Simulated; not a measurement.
# Cl2FH2HfN: a spread of methods and bases

How do the results and run time of Cl2FH2HfN respond when the settings are drawn wide?

The runs use an electronic-structure code, Gaussian basis; the settings change from run to run.

## Step 1: The relaxed structure

An earlier PBE0-D4 in a triple-zeta def2 set relaxation fixed the geometry. Hf takes a core potential in def2 sets; no spin-orbit term is included.

SMILES `[NH2][Hf]([F])([Cl])[Cl]`, 7 atoms, charge 0, spin multiplicity 1.

Atoms are counted from 1 here; the program's logs count them from 0.

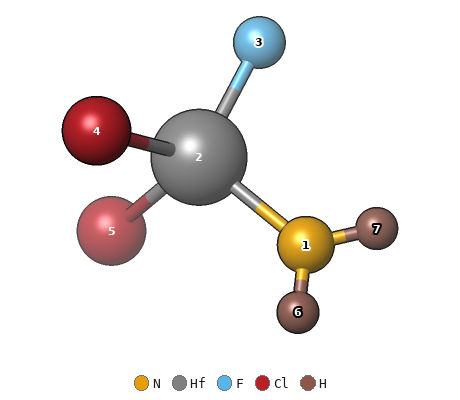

The structure; nitrogen amber, hafnium grey, fluorine blue, chlorine red, hydrogen brown; atoms are numbered from 1 in the order of the file.

## Step 2: RPA/def2-SVPD

Options: atoms shaken by 0.03 Å, the search for lower states set to off.

Input file in.yaml:

```yaml
crystal:
  periodic: [false, false, false]
  atoms:
    - {symbol: N, position_ang: [-0.133854, 1.247656, 0.038041]}
    - {symbol: Hf, position_ang: [-0.018976, -0.714147, -0.078772]}
    - {symbol: F, position_ang: [-1.706879, -1.304523, -0.762911]}
    - {symbol: Cl, position_ang: [0.429537, -1.617830, 2.028391]}
    - {symbol: Cl, position_ang: [1.794574, -1.325051, -1.524830]}
    - {symbol: H, position_ang: [0.630564, 1.889185, 0.442307]}
    - {symbol: H, position_ang: [-0.942355, 1.834599, -0.180005]}
basis:
  gaussian: {orbitals: def2-SVPD}
hamiltonian: {xc: {name: PBE0}}
correlation: {method: rpa}
scf: {lower_state_search: off}
```

On the command line:

```
dft run in.yaml --threads 4 --pin off --events-out ev --progress --plain --max-ram 10444MiB
```

Log:

```text
Functional definition: PBE0
  name "PBE0"
  cite "Adamo & Barone, J. Chem. Phys. 110, 6158 (1999) doi:10.1063/1.478522"
  cite "Perdew, Burke & Ernzerhof, Phys. Rev. Lett. 77, 3865 (1996) doi:10.1103/PhysRevLett.77.3865"
  parent pbe
  parameter a = 0.25
  parameter kappa = 0.804
  parameter beta = 0.06672455060314922
  exchange = (1 - a)*pbe_x(kappa = kappa, mu = beta*pi^2/3) + a*exact_x
  correlation = pbe_c(beta = beta)
these checks for a lower state are left out or cut short: stability, starts, cluster_reference, orbital_swaps, neighbouring_geometries, increment
1384 factors; integrals over basis functions are off by at most 1.1e-3 eV
mean field evaluation 1: about -30567.5170 eV, gradient 6.6e1 eV
mean field evaluation 2: about -30567.5620 eV, gradient 6.6e1 eV
mean field evaluation 4: about -30575.4421 eV, gradient 1.5e1 eV
mean field evaluation 8: about -30576.0378 eV, gradient 3.5e-1 eV
mean field evaluation 16: about -30576.0448 eV, gradient 1.8e-4 eV
mean field -30576.04479313 eV, -1123.6489209600 hartree, gradient 6.9e-6 eV, S^2 0.000000; 0 other end points of the search recorded, 0 dependent functions left out
12 core orbitals not correlated: weight in the atoms' cores, before any rotation towards them, 1.000 or more for the frozen orbitals, at most 0.000 for the correlated occupied ones
reference -30514.90514377 eV, -1121.4020802881 hartree; 20, 20 occupied and 116, 116 virtual orbitals, 1384 factors
Total energy: -30548.97125460 eV, -1122.6539867700 hartree
Checks for a lower state left out: stability, starts, cluster_reference, orbital_swaps, neighbouring_geometries, increment
```

It took 3.3 s on 4 threads of Intel Xeon Platinum 8259CL at 2.50GHz, shared host; peak memory 0.4 GiB.

## Step 3: rPW86-PBE/def2-TZVPP

This run has coordinates scaled by 0.92.

Input file in.yaml:

```yaml
crystal:
  periodic: [false, false, false]
  atoms:
    - {symbol: N, position_ang: [-0.104366, 1.150968, 0.054120]}
    - {symbol: Hf, position_ang: [-0.008597, -0.682947, -0.070803]}
    - {symbol: F, position_ang: [-1.553430, -1.191060, -0.690204]}
    - {symbol: Cl, position_ang: [0.384639, -1.502483, 1.889826]}
    - {symbol: Cl, position_ang: [1.607846, -1.214999, -1.402865]}
    - {symbol: H, position_ang: [0.573278, 1.711739, 0.357017]}
    - {symbol: H, position_ang: [-0.842977, 1.666222, -0.179045]}
basis:
  gaussian: {orbitals: def2-TZVPP}
hamiltonian: {xc: {name: rPW86-PBE}}
output: {forces: true}
```

The command is unchanged.

Log (excerpt; [...] marks lines left out):

```text
Functional definition: rPW86-PBE
  name "rPW86-PBE"
  cite "Murray, Lee & Langreth, J. Chem. Theory Comput. 5, 2754 (2009) doi:10.1021/ct900365q"
  cite "Perdew, Burke & Ernzerhof, Phys. Rev. Lett. 77, 3865 (1996) doi:10.1103/PhysRevLett.77.3865"
  parent pbe
[...]
1375 factors; their error is unknown
[...]
mean field -30631.18953864 eV, -1125.6754529790 hartree, gradient 2.0e-5 eV, S^2 0.000000; 0 other end points of the search recorded, 0 dependent functions left out
[...]
reference -30631.18964931 eV, -1125.6754570459 hartree; 32, 32 occupied and 198, 198 virtual orbitals, 1375 factors
Total energy: -30631.18964931 eV, -1125.6754570459 hartree
Atom 0 at    -0.104366     1.150968     0.054120 Å, force    -0.041050     0.936360     0.073057 eV/Å
Atom 1 at    -0.008597    -0.682947    -0.070803 Å, force     2.240608    -1.288035     0.724362 eV/Å
Atom 2 at    -1.553430    -1.191060    -0.690204 Å, force    -6.721082    -2.193370    -2.692910 eV/Å
Atom 3 at     0.384639    -1.502483     1.889826 Å, force     0.921352    -1.976713     4.794283 eV/Å
Atom 4 at     1.607846    -1.214999    -1.402865 Å, force     3.921248    -1.271503    -3.279195 eV/Å
Atom 5 at     0.573278     1.711739     0.357017 Å, force     3.576760     3.018267     1.604773 eV/Å
Atom 6 at    -0.842977     1.666222    -0.179045 Å, force    -3.897834     2.774994    -1.224370 eV/Å
Dipole moment:    -0.132116     0.505000    -0.004949 e Å
```

Wall time 6.5 s (4 threads of Intel Xeon Platinum 8259CL at 2.50GHz, shared host); peak memory 0.41 GiB.

Largest force 7.565 eV/Å, dipole 2.51 D.

## Step 4: wB97/x2c-TZVPPall

Set apart from the defaults: multiplicity 3, restricted open-shell orbitals, atoms shaken by 0.15 Å, the search for lower states set to off.

Input file in.yaml:

```yaml
crystal:
  periodic: [false, false, false]
  atoms:
    - {symbol: N, position_ang: [-0.112474, 1.228731, -0.127360]}
    - {symbol: Hf, position_ang: [0.065178, -0.639128, -0.428603]}
    - {symbol: F, position_ang: [-1.785880, -1.354006, -1.104325]}
    - {symbol: Cl, position_ang: [0.449299, -1.966677, 2.054028]}
    - {symbol: Cl, position_ang: [1.794715, -1.274327, -1.299979]}
    - {symbol: H, position_ang: [0.409603, 1.839610, 0.371770]}
    - {symbol: H, position_ang: [-0.735096, 1.824989, -0.113710]}
basis:
  gaussian: {orbitals: x2c-TZVPPall}
magnetization: {spin_polarized: false, initial_magnetization: 2}
hamiltonian: {xc: {name: wB97}}
scf: {lower_state_search: off}
output: {forces: true}
```

Same command.

Log (excerpt; [...] marks lines left out):

```text
Functional definition: wB97
  name "wB97"
  cite "Chai & Head-Gordon, J. Chem. Phys. 128, 084106 (2008) doi:10.1063/1.2834918"
  cite "Becke, J. Chem. Phys. 107, 8554 (1997) doi:10.1063/1.475007"
[...]
  # The coefficients of nought are those of the uniform gas.
[...]
      + integral(e_c_pw_opposite_spin*poly(b97_u_opposite, 1, cos1, cos2, cos3, cos4))
[...]
1818 factors; their error is unknown
392 factors; integrals over basis functions are off by at most 2.9e-4 eV
[...]
mean field -439774.67605651 eV, -16161.4212550951 hartree, gradient 2.6e-6 eV, S^2 2.000000; 0 other end points of the search recorded, 0 dependent functions left out
[...]
reference -439774.67604271 eV, -16161.4212545878 hartree; 63, 61 occupied and 208, 210 virtual orbitals, 1818 factors
Total energy: -439774.67604271 eV, -16161.4212545878 hartree
Relativity: scalar
Atom 0 at    -0.112474     1.228731    -0.127360 Å, force     5.678962    -5.216993    -0.222445 eV/Å
Atom 1 at     0.065178    -0.639128    -0.428603 Å, force    -9.887677     0.104343     0.377284 eV/Å
Atom 2 at    -1.785880    -1.354006    -1.104325 Å, force     2.131867     0.551780     1.243830 eV/Å
Atom 3 at     0.449299    -1.966677     2.054028 Å, force     0.128058    -0.847138     0.988402 eV/Å
Atom 4 at     1.794715    -1.274327    -1.299979 Å, force     7.644457    -2.737839    -3.264306 eV/Å
Atom 5 at     0.409603     1.839610     0.371770 Å, force     4.035074     1.534029     2.029641 eV/Å
Atom 6 at    -0.735096     1.824989    -0.113710 Å, force    -9.730742     6.611819    -1.152406 eV/Å
Dipole moment:     0.440493     0.212606     0.790775 e Å
Checks for a lower state left out: stability, starts, cluster_reference, orbital_swaps, neighbouring_geometries, increment
```

It took 26 s on 4 threads of Intel Xeon Platinum 8259CL at 2.50GHz, shared host; peak memory 0.96 GiB.

Largest force 11.821 eV/Å, dipole 4.47 D.

## Step 5: rPW86-PBE/def2-SVP

Options: a grid of angular degree 11, D3(BJ) with three-body dispersion.

Input file in.yaml:

```yaml
crystal:
  periodic: [false, false, false]
  atoms:
    - {symbol: N, position_ang: [-0.113441, 1.251052, 0.058827]}
    - {symbol: Hf, position_ang: [-0.009344, -0.742334, -0.076959]}
    - {symbol: F, position_ang: [-1.688510, -1.294630, -0.750222]}
    - {symbol: Cl, position_ang: [0.418086, -1.633134, 2.054159]}
    - {symbol: Cl, position_ang: [1.747659, -1.320651, -1.524853]}
    - {symbol: H, position_ang: [0.623128, 1.860586, 0.388062]}
    - {symbol: H, position_ang: [-0.916279, 1.811111, -0.194614]}
basis:
  gaussian: {orbitals: def2-SVP, final_grid: {core_spheres: 5, valence_spheres: 4, degree: 11}}
hamiltonian: {xc: {name: rPW86-PBE}, dispersion: d3bjatm}
output: {forces: true}
```

Launched as before.

Log (excerpt; [...] marks lines left out):

```text
Functional definition: rPW86-PBE
  name "rPW86-PBE"
  cite "Murray, Lee & Langreth, J. Chem. Theory Comput. 5, 2754 (2009) doi:10.1021/ct900365q"
  cite "Perdew, Burke & Ernzerhof, Phys. Rev. Lett. 77, 3865 (1996) doi:10.1103/PhysRevLett.77.3865"
  parent pbe
[...]
1140 factors; their error is unknown
[...]
mean field -30619.35671321 eV, -1125.2406046651 hartree, gradient 4.8e-5 eV, S^2 0.000000; 0 other end points of the search recorded, 0 dependent functions left out
[...]
reference -30619.35687074 eV, -1125.2406104541 hartree; 32, 32 occupied and 74, 74 virtual orbitals, 1140 factors
Total energy: -30619.52627382 eV, -1125.2468359026 hartree
Atom 0 at    -0.113441     1.251052     0.058827 Å, force     0.043403    -0.264144    -0.010504 eV/Å
Atom 1 at    -0.009344    -0.742334    -0.076959 Å, force     0.183859    -0.293158     0.042375 eV/Å
Atom 2 at    -1.688510    -1.294630    -0.750222 Å, force    -0.705304    -0.171416    -0.277334 eV/Å
Atom 3 at     0.418086    -1.633134     2.054159 Å, force     0.116511    -0.130247     0.528583 eV/Å
Atom 4 at     1.747659    -1.320651    -1.524853 Å, force     0.439660    -0.055832    -0.337548 eV/Å
Atom 5 at     0.623128     1.860586     0.388062 Å, force     0.384750     0.393422     0.179006 eV/Å
Atom 6 at    -0.916279     1.811111    -0.194614 Å, force    -0.462879     0.521374    -0.124578 eV/Å
Dipole moment:    -0.110914     0.594650     0.010731 e Å
```

Wall time 1 s (4 threads of Intel Xeon Platinum 8259CL at 2.50GHz, shared host).

Largest force 0.777 eV/Å, dipole 2.91 D.

## Step 6: B2PLYP/def2-TZVP

Options: the search for lower states set to full.

Changes to in.yaml since step 5:

```diff
@@ -11,4 +11,5 @@
 basis:
-  gaussian: {orbitals: def2-SVP, final_grid: {core_spheres: 5, valence_spheres: 4, degree: 11}}
-hamiltonian: {xc: {name: rPW86-PBE}, dispersion: d3bjatm}
+  gaussian: {orbitals: def2-TZVP}
+hamiltonian: {xc: {name: B2PLYP}}
+scf: {lower_state_search: full}
 output: {forces: true}
```

Launched as before.

Log (excerpt; [...] marks lines left out):

```text
Functional definition: B2PLYP
  name "B2PLYP"
  cite "Grimme, J. Chem. Phys. 124, 034108 (2006) doi:10.1063/1.2148954"
  cite "Becke, Phys. Rev. A 38, 3098 (1988) doi:10.1103/PhysRevA.38.3098"
  cite "Lee, Yang & Parr, Phys. Rev. B 37, 785 (1988) doi:10.1103/PhysRevB.37.785"
[...]
1285 factors; integrals over basis functions are off by at most 1.1e-3 eV
[...]
mean field -30579.74001586 eV, -1123.7847178908 hartree, gradient 2.7e-6 eV, S^2 0.000000; 3 other end points of the search recorded, 0 dependent functions left out
12 core orbitals not correlated: weight in the atoms' cores, before any rotation towards them, 1.000 or more for the frozen orbitals, at most 0.000 for the correlated occupied ones
reference -30579.74019307 eV, -1123.7847244031 hartree; 20, 20 occupied and 156, 156 virtual orbitals, 1285 factors
second order -36.83500533 eV of doubles, -0.00000000 eV of singles
[...]
Total energy: -30589.68564451 eV, -1124.1502130022 hartree
Atom 0 at    -0.113441     1.251052     0.058827 Å, force    -0.032458     0.271920     0.010271 eV/Å
Atom 1 at    -0.009344    -0.742334    -0.076959 Å, force     0.135018    -0.081162     0.043454 eV/Å
Atom 2 at    -1.688510    -1.294630    -0.750222 Å, force    -0.317461    -0.095856    -0.126297 eV/Å
Atom 3 at     0.418086    -1.633134     2.054159 Å, force     0.038832    -0.101258     0.222007 eV/Å
Atom 4 at     1.747659    -1.320651    -1.524853 Å, force     0.179603    -0.068313    -0.155820 eV/Å
Atom 5 at     0.623128     1.860586     0.388062 Å, force     0.028815     0.040892     0.014885 eV/Å
Atom 6 at    -0.916279     1.811111    -0.194614 Å, force    -0.032349     0.033777    -0.008500 eV/Å
Dipole moment:    -0.105584     0.571072     0.010721 e Å
```

It took 13 s on 4 threads of Intel Xeon Platinum 8259CL at 2.50GHz, shared host; peak memory 0.64 GiB.

Largest force 0.355 eV/Å, dipole 2.79 D.

## Step 7: SPW92/def2-TZVPP

Options: coordinates scaled by 1.25, a grid of angular degree 47, high accuracy.

Input file in.yaml:

```yaml
crystal:
  periodic: [false, false, false]
  atoms:
    - {symbol: N, position_ang: [-0.141802, 1.563815, 0.073533]}
    - {symbol: Hf, position_ang: [-0.011680, -0.927918, -0.096199]}
    - {symbol: F, position_ang: [-2.110638, -1.618287, -0.937777]}
    - {symbol: Cl, position_ang: [0.522608, -2.041417, 2.567699]}
    - {symbol: Cl, position_ang: [2.184574, -1.650814, -1.906067]}
    - {symbol: H, position_ang: [0.778911, 2.325732, 0.485078]}
    - {symbol: H, position_ang: [-1.145349, 2.263889, -0.243268]}
basis:
  gaussian: {orbitals: def2-TZVPP, final_grid: {core_spheres: 20, valence_spheres: 16, degree: 47}}
hamiltonian: {xc: {name: SPW92}}
accuracy: high
```

Same command.

Log:

```text
Functional definition: SPW92
  name "SPW92"
  cite "Dirac, Proc. Camb. Phil. Soc. 26, 376 (1930) doi:10.1017/S0305004100016108"
  cite "Slater, Phys. Rev. 81, 385 (1951) doi:10.1103/PhysRev.81.385"
  cite "Perdew & Wang, Phys. Rev. B 45, 13244 (1992) doi:10.1103/PhysRevB.45.13244"
  exchange = slater_x
  correlation = pw_c
3695 factors; integrals over basis functions are off by at most 1.3e-6 eV
mean field evaluation 1: about -30460.9785 eV, gradient 9.1e1 eV
mean field evaluation 2: about -29851.3236 eV, gradient 4.2e2 eV
mean field evaluation 4: about -30409.0959 eV, gradient 2.0e2 eV
mean field evaluation 8: about -30480.7967 eV, gradient 1.9e-1 eV
mean field -30480.79722012 eV, -1120.1486372129 hartree, gradient 1.2e-8 eV, S^2 0.000000; 0 other end points of the search recorded, 0 dependent functions left out
reference -30480.79722421 eV, -1120.1486373633 hartree; 32, 32 occupied and 198, 198 virtual orbitals, 3695 factors
Total energy: -30480.79722421 eV, -1120.1486373633 hartree
```

It took 6.5 s on 4 threads of Intel Xeon Platinum 8259CL at 2.50GHz, shared host; peak memory 1 GiB.

## Step 8: r2SCAN0/def2-mTZVPP

Input file in.yaml:

```yaml
crystal:
  periodic: [false, false, false]
  atoms:
    - {symbol: N, position_ang: [-0.113441, 1.251052, 0.058827]}
    - {symbol: Hf, position_ang: [-0.009344, -0.742334, -0.076959]}
    - {symbol: F, position_ang: [-1.688510, -1.294630, -0.750222]}
    - {symbol: Cl, position_ang: [0.418086, -1.633134, 2.054159]}
    - {symbol: Cl, position_ang: [1.747659, -1.320651, -1.524853]}
    - {symbol: H, position_ang: [0.623128, 1.860586, 0.388062]}
    - {symbol: H, position_ang: [-0.916279, 1.811111, -0.194614]}
basis:
  gaussian: {orbitals: def2-mTZVPP}
hamiltonian: {xc: {name: r2SCAN0}}
```

Same command.

Log (excerpt; [...] marks lines left out):

```text
Functional definition: r2SCAN0
  name "r2SCAN0"
  cite "Bursch, Neugebauer, Ehlert & Grimme, J. Chem. Phys. 156, 134105 (2022) doi:10.1063/5.0086040"
  cite "Furness, Kaplan, Ning, Perdew & Sun, J. Phys. Chem. Lett. 11, 8208 (2020) doi:10.1021/acs.jpclett.0c02405"
  cite "Furness, Kaplan, Ning, Perdew & Sun, J. Phys. Chem. Lett. 11, 9248 (2020) doi:10.1021/acs.jpclett.0c03077"
  parent r2scan
[...]
1368 factors; their error is unknown
[...]
mean field -30596.75107673 eV, -1124.4098628470 hartree, gradient 2.1e-5 eV, S^2 0.000000; 0 other end points of the search recorded, 0 dependent functions left out
reference -30596.75108457 eV, -1124.4098631352 hartree; 32, 32 occupied and 116, 116 virtual orbitals, 1368 factors
Total energy: -30596.75108457 eV, -1124.4098631352 hartree
```

Run time: 3.2 s. Hardware: 4 threads of Intel Xeon Platinum 8259CL at 2.50GHz, shared host; peak memory 0.37 GiB.

## Step 9: PBE0/def2-SVPD

This run has charge +1, multiplicity 2, D3(BJ) with three-body dispersion, high accuracy.

Changes to in.yaml since step 8:

```diff
@@ -11,3 +11,7 @@
 basis:
-  gaussian: {orbitals: def2-mTZVPP}
-hamiltonian: {xc: {name: r2SCAN0}}
+  gaussian: {orbitals: def2-SVPD}
+total_charge: 1
+magnetization: {spin_polarized: true, initial_magnetization: 1}
+hamiltonian: {xc: {name: PBE0}, dispersion: d3bjatm}
+accuracy: high
+output: {forces: true}
```

The command is unchanged.

Log (excerpt; [...] marks lines left out):

```text
Functional definition: PBE0
  name "PBE0"
  cite "Adamo & Barone, J. Chem. Phys. 110, 6158 (1999) doi:10.1063/1.478522"
  cite "Perdew, Burke & Ernzerhof, Phys. Rev. Lett. 77, 3865 (1996) doi:10.1103/PhysRevLett.77.3865"
  parent pbe
[...]
2938 factors; integrals over basis functions are off by at most 4.0e-9 eV
[...]
mean field -30565.77301246 eV, -1123.2714399830 hartree, gradient 5.0e-8 eV, S^2 0.763750; 4 other end points of the search recorded, 0 dependent functions left out
[...]
reference -30565.77301662 eV, -1123.2714401358 hartree; 32, 31 occupied and 116, 117 virtual orbitals, 2938 factors
Total energy: -30565.93110448 eV, -1123.2772497574 hartree
Atom 0 at    -0.113441     1.251052     0.058827 Å, force     0.048268     2.337163     0.218209 eV/Å
Atom 1 at    -0.009344    -0.742334    -0.076959 Å, force     0.055592    -4.479129    -0.368698 eV/Å
Atom 2 at    -1.688510    -1.294630    -0.750222 Å, force     0.400690     0.286590     0.174864 eV/Å
Atom 3 at     0.418086    -1.633134     2.054159 Å, force    -0.097686     0.407374    -0.344463 eV/Å
Atom 4 at     1.747659    -1.320651    -1.524853 Å, force    -0.318718     0.356080     0.255413 eV/Å
Atom 5 at     0.623128     1.860586     0.388062 Å, force     0.547610     0.560828     0.255288 eV/Å
Atom 6 at    -0.916279     1.811111    -0.194614 Å, force    -0.635756     0.531095    -0.190614 eV/Å
Dipole moment:     0.018181     1.387659     0.127471 e Å
```

It took 20 s on 4 threads of Intel Xeon Platinum 8259CL at 2.50GHz, shared host; peak memory 1.1 GiB.

Largest force 4.495 eV/Å, ⟨S²⟩ 0.764.

## Step 10: PBE-QIDH/def2-TZVP

Options: atoms shaken by 0.08 Å.

Input file in.yaml:

```yaml
crystal:
  periodic: [false, false, false]
  atoms:
    - {symbol: N, position_ang: [-0.215748, 1.342373, 0.079313]}
    - {symbol: Hf, position_ang: [-0.012076, -0.695255, -0.108981]}
    - {symbol: F, position_ang: [-1.638218, -1.339133, -0.747660]}
    - {symbol: Cl, position_ang: [0.456270, -1.603889, 1.995390]}
    - {symbol: Cl, position_ang: [1.902690, -1.363634, -1.537573]}
    - {symbol: H, position_ang: [0.546789, 1.916054, 0.465292]}
    - {symbol: H, position_ang: [-0.885939, 1.771706, -0.261767]}
basis:
  gaussian: {orbitals: def2-TZVP}
hamiltonian: {xc: {name: PBE-QIDH}}
output: {forces: true}
```

Launched as before.

Log (excerpt; [...] marks lines left out):

```text
Functional definition: PBE-QIDH
  name "PBE-QIDH"
  cite "Brémond, Sancho-García, Pérez-Jiménez & Adamo, J. Chem. Phys. 141, 031101 (2014) doi:10.1063/1.4890314"
  cite "Perdew, Burke & Ernzerhof, Phys. Rev. Lett. 77, 3865 (1996) doi:10.1103/PhysRevLett.77.3865"
[...]
1282 factors; integrals over basis functions are off by at most 1.1e-3 eV
[...]
mean field -30569.66405628 eV, -1123.4144332058 hartree, gradient 6.5e-6 eV, S^2 0.000000; 0 other end points of the search recorded, 0 dependent functions left out
12 core orbitals not correlated: weight in the atoms' cores, before any rotation towards them, 1.000 or more for the frozen orbitals, at most 0.000 for the correlated occupied ones
reference -30569.66406989 eV, -1123.4144337058 hartree; 20, 20 occupied and 156, 156 virtual orbitals, 1282 factors
second order -34.02029353 eV of doubles, -0.00000000 eV of singles
[...]
Total energy: -30581.00416773 eV, -1123.8311746149 hartree
Atom 0 at    -0.215748     1.342373     0.079313 Å, force     8.940206    -6.383679     4.114937 eV/Å
Atom 1 at    -0.012076    -0.695255    -0.108981 Å, force     1.832211     0.614967    -0.335070 eV/Å
Atom 2 at    -1.638218    -1.339133    -0.747660 Å, force    -0.517527    -0.136001    -0.247085 eV/Å
Atom 3 at     0.456270    -1.603889     1.995390 Å, force    -0.080063     0.078859    -0.053990 eV/Å
Atom 4 at     1.902690    -1.363634    -1.537573 Å, force    -1.301234     0.519840     0.855703 eV/Å
Atom 5 at     0.546789     1.916054     0.465292 Å, force    -1.011913    -0.321961    -0.446856 eV/Å
Atom 6 at    -0.885939     1.771706    -0.261767 Å, force    -7.861681     5.627975    -3.887639 eV/Å
Dipole moment:    -0.237952     0.575260     0.051790 e Å
```

Run time: 11 s. Hardware: 4 threads of Intel Xeon Platinum 8259CL at 2.50GHz, shared host; peak memory 0.63 GiB.

Largest force 11.731 eV/Å, dipole 3.00 D.

## Step 11: All runs side by side

```tsv
level	charge	multiplicity	geometry	functions	energy (eV)	time
RPA/def2-SVPD	0	1	shaken	148	-30548.971	3.3 s
rPW86-PBE/def2-TZVPP	0	1	scaled	230	-30631.190	6.5 s
wB97/x2c-TZVPPall	0	3	shaken	271	-439774.676	26 s
rPW86-PBE/def2-SVP	0	1	relaxed	106	-30619.526	1 s
B2PLYP/def2-TZVP	0	1	relaxed	188	-30589.686	13 s
SPW92/def2-TZVPP	0	1	scaled	230	-30480.797	6.5 s
r2SCAN0/def2-mTZVPP	0	1	relaxed	148	-30596.751	3.2 s
PBE0/def2-SVPD	1	2	relaxed	148	-30565.931	20 s
PBE-QIDH/def2-TZVP	0	1	shaken	188	-30581.004	11 s
```

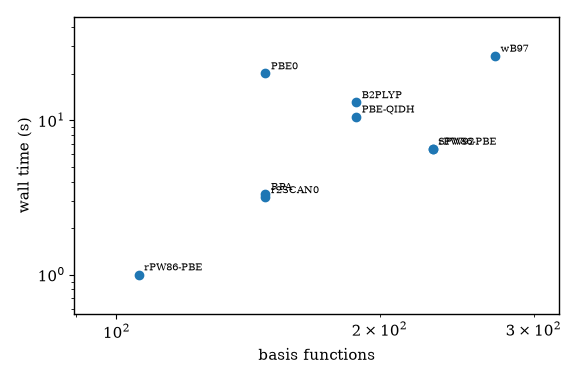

Wall time against the number of basis functions (shared host).

## Step 12: Outcome

```
                                         quantity                    value
                                             runs                        9
                                         quickest  rPW86-PBE/def2-SVP, 1 s
                                          slowest  wB97/x2c-TZVPPall, 26 s
spread of total energies, same state and geometry                  29.8 eV
                  dipole, same state and geometry           2.79 to 2.91 D
```

wB97/x2c-TZVPPall took 26 times as long as rPW86-PBE/def2-SVP. The jobs differ in tasks and options as well as level. The totals spread over 30 eV; they can't be compared across methods or bases. At the PBE0-D4/def2-TZVP geometry and in the same state, runs without warnings or point charges leave forces up to 0.78 eV/Å (rPW86-PBE/def2-SVP), against 11.7 eV/Å where the atoms were moved.
